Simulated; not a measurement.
# I on the P site in BP: how the atoms around it move

I on the P site in BP, a crystal with space group F4̄3m: neutral, in a supercell of 54 atoms. The atoms were relaxed with r²SCAN.

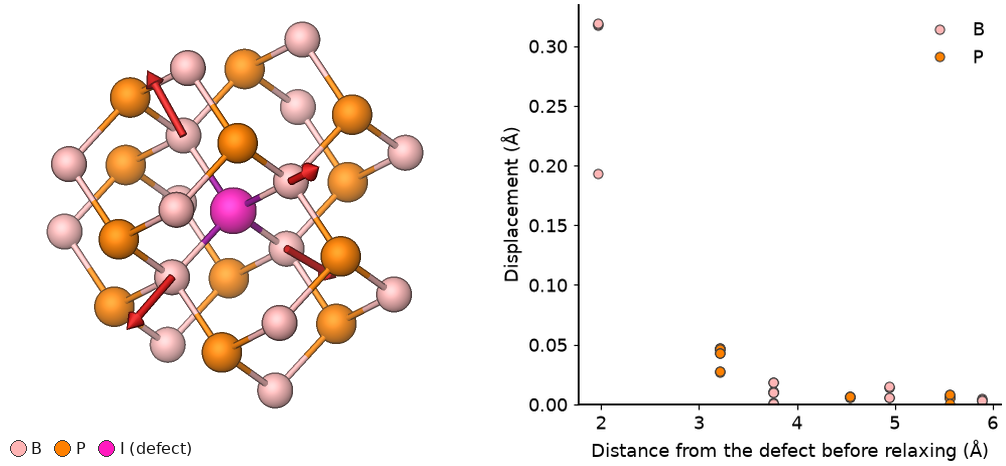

Left: the surroundings of the defect before relaxing, with arrows 5 times as long as the displacements. Right: how far each other atom moves.

The nearest neighbours of the I atom are four B. Their distance from it grows from 1.96 to 2.25 Å on average. The largest displacement of another atom is 0.32 Å; beyond 4.8 Å, half the shortest distance between a defect and its periodic image, no atom moves by more than 0.02 Å.

The run (relaxation of atoms, r2SCAN, B27P26I, 54 atoms, k-mesh 2×2×2, cutoff 500 eV) took 3.5 min on 4 threads of Arm Neoverse V1, shared host.
